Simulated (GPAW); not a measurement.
# O K edges of LiMoO2, SrCrO3 and Ti2MnO4

What does the O K edge say about the empty states of the neighbours?

Each spectrum comes from a core-hole supercell calculation (GPAW, LDA (with +U on some cations), excited-electron core hole (neutral cell), supercells with 5.5 to 6.8 Å between holes, Gaussian full width 0.9 eV up to 4 eV, rising linearly to 3.5 eV at 25 eV). Logs are left out.

## Step 1: The absorbers

| crystal | absorber's surroundings | own zero (eV) | rising edge (eV) | first and strongest maxima up to 24 eV above its own zero, eV (height) |
| --- | --- | --- | --- | --- |
| LiMoO2 (R-3m) | 3 Li at 2.05 Å and 3 Mo at 2.12 Å (distorted octahedral, site symmetry 3m) | 525.6 | 527.0 | 2.4 eV (3.04), 8.6 eV (1.97) and 12.7 eV (1.41) |
| SrCrO3 (Pm-3m) | 2 Cr at 1.95 Å (linear, site symmetry 4/mmm) | 522.3 | 525.6 | 3.8 eV (1.05), 4.7 eV (1.06), 7.0 eV (2.02) and 14.6 eV (2.02) |
| Ti2MnO4 (Fd-3m) | 1 Mn at 2.04 Å and 3 Ti at 2.07 Å (distorted tetrahedral, site symmetry 3m) | 526.4 | 526.4 | 0.9 eV (1.45), 2.9 eV (2.59), 5.6 eV (0.93) and 9.2 eV (1.84) |

The rising edge is the photon energy at which the scaled intensity first reaches 0.6 (total-energy differences, less 8.8 eV, the free-atom term for the hole's spin; none where the hole was spin-polarised); it carries a common error. In the free atom LDA prices this hole about 4 eV below PBE, which is itself good to a few eV.

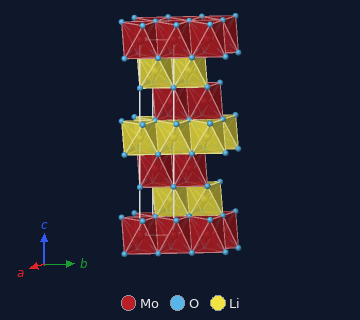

LiMoO2 (R-3m) (molybdenum red, oxygen blue, lithium yellow). 1×2×1 conventional cells are drawn. Some periodic images of atoms are drawn too.

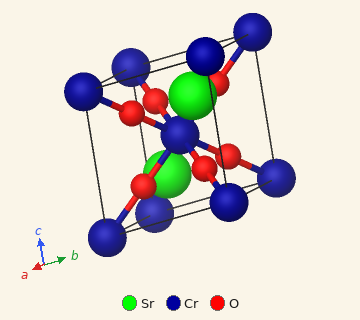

SrCrO3 (Pm-3m) (strontium green, chromium blue, oxygen red). Bonds to atoms that aren't drawn are left out. Some periodic images of atoms are drawn too.

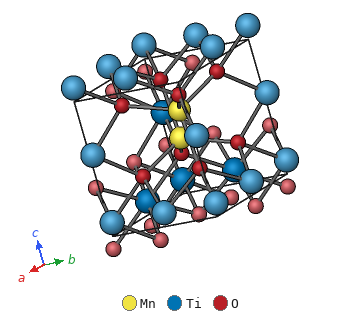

Ti2MnO4 (Fd-3m) (manganese yellow, titanium blue, oxygen red). Some periodic images of atoms are drawn too.

## Step 2: The spectra

Energy from 522.3 eV, the lowest zero; each curve has a mean of 1 over its first 20 eV:

| E (eV) | LiMoO2 | SrCrO3 | Ti2MnO4 |
| --- | --- | --- | --- |
| -2.0 | 0.00 | 0.00 | 0.00 |
| -0.5 | 0.00 | 0.00 | 0.00 |
| 1.0 | 0.00 | 0.00 | 0.00 |
| 2.5 | 0.01 | 0.03 | 0.00 |
| 4.0 | 0.52 | 1.00 | 0.49 |
| 5.5 | 2.69 | 0.76 | 1.09 |
| 7.0 | 0.71 | 2.02 | 2.58 |
| 8.5 | 0.16 | 1.44 | 0.72 |
| 10.0 | 1.01 | 0.52 | 0.90 |
| 11.5 | 1.86 | 0.83 | 1.06 |
| 13.0 | 1.68 | 1.64 | 1.74 |
| 14.5 | 1.24 | 2.01 | 1.18 |
| 16.0 | 1.41 | 1.46 | 0.72 |
| 17.5 | 0.91 | 0.60 | 0.79 |
| 19.0 | 0.52 | 0.57 | 0.88 |
| 20.5 | 0.47 | 0.87 | 0.71 |
| 22.0 | 0.43 | 0.97 | 0.50 |
| 23.5 | 0.35 | 0.76 | 0.42 |
| 25.0 | 0.44 | 0.56 | 0.60 |
| 26.5 | 0.63 | 0.48 | 0.80 |
| 28.0 | 0.75 | 0.52 | 0.88 |
| 29.5 | 0.81 | 0.64 | 0.92 |
| 31.0 | 0.87 | 0.76 | 0.97 |

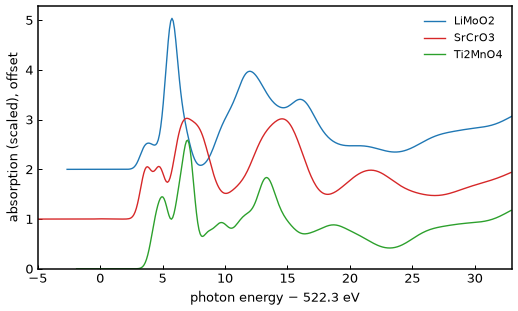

The O K edges.

## Step 3: Reading

After the best relative shift (up to 4 eV allowed) the most alike pair, Ti2MnO4 (Fd-3m) and LiMoO2 (R-3m), differs by 37 % r.m.s., the least alike, SrCrO3 (Pm-3m) and LiMoO2 (R-3m), by 49 %. Between 0 and 20 eV on the axis shown, these two part most near 5.6 eV, where LiMoO2 (R-3m) is higher by 2.1. The rising edges span 1.5 eV, lowest for SrCrO3 (Pm-3m). For LiMoO2 (R-3m): a K edge sees empty p states; the first features are O p mixed into the empty d states of the Mo neighbours, and the broad ones above probably into the cations' higher empty bands. For SrCrO3 (Pm-3m): a K edge sees empty p states; the first features are O p mixed into the empty d states of the Cr neighbours, and the broad ones above probably into the cations' higher empty bands. For Ti2MnO4 (Fd-3m): a K edge sees empty p states; the first features are O p mixed into the empty d states of the Mn and Ti neighbours, and the broad ones above probably into the cations' higher empty bands.

The hole lies in one spin channel, while the script sums the empty states of both and takes the lower zero; where the two channels are split, this blurs and shifts the curve. The spins start antiferromagnetically in a simple order, which needn't be the measured one; gap and edge can depend on it. Lifetime broadening is put in by hand, and intensities beyond about 20 eV depend on it. Meshes are coarse enough for small ripples in LiMoO2 (R-3m), SrCrO3 (Pm-3m) and Ti2MnO4 (Fd-3m). An odd electron count makes a spin-paired run metallic (right for a metal, not for a magnetic or distorted insulator) in LiMoO2 (R-3m). No gap over 0.35 eV is found on the unit cell's mesh (right for a metal, a fault of the functional for a small-gap or correlated insulator) in LiMoO2 (R-3m), SrCrO3 (Pm-3m) and Ti2MnO4 (Fd-3m). Some cells keep the holes under 6.5 Å apart, so shapes are probably not fully converged. The structures are entries of the Materials Project (computed), used as given.

Measured cost of this study's runs, whether or not they are used above (GPAW, cutoff 500 eV), on shared hosts:

| run | level | formula | atoms | k-mesh | spectrum's k-mesh | empty bands | core hole | hardware | runs | wall time |
| --- | --- | --- | --- | --- | --- | --- | --- | --- | --- | --- |
| SCF | LDA+U, spin-polarised | Ti2MnO4 | 14 | 3×3×3 | – | – | – | 4 MPI ranks of Arm Neoverse V2 | 2 | 45 to 48 s each |
| core-level spectrum | LDA+U, spin-polarised | Ti2MnO4 | 14 | 3×3×3 | 4×4×4 | 129 | XCH | 4 MPI ranks of Arm Neoverse V2 | 1 | 3.6 min |
| SCF | LDA+U, spin-polarised | SrCrO3 | 10 | 5×5×5 | – | – | – | 4 MPI ranks of Arm Neoverse V1 | 1 | 2.1 min |
| SCF | LDA+U, spin-polarised | SrCrO3 | 10 | 4×4×4 | – | – | – | 4 MPI ranks of Arm Neoverse V1 | 1 | 90 s |
| core-level spectrum | LDA+U, spin-polarised | SrCrO3 | 10 | 4×4×4 | 5×5×5 | 83 | XCH | 4 MPI ranks of Arm Neoverse V1 | 1 | 3 min |
| SCF | LDA | LiMoO2 | 4 | 10×10×10 | – | – | – | 4 MPI ranks of Intel Xeon 6975P-C (Granite Rapids) | 1 | 37 s |
| SCF | LDA | LiMoO2 | 28 | 3×3×3 | – | – | – | 4 MPI ranks of Intel Xeon 6975P-C (Granite Rapids) | 1 | 71 s |
| core-level spectrum | LDA | LiMoO2 | 28 | 3×3×3 | 4×4×4 | 186 | XCH | 4 MPI ranks of Intel Xeon 6975P-C (Granite Rapids) | 1 | 5.2 min |

[Hosts, paths, dates, database ids (printed as entryN), source tags and the programs' standing remarks are cut or masked in the printed files.]
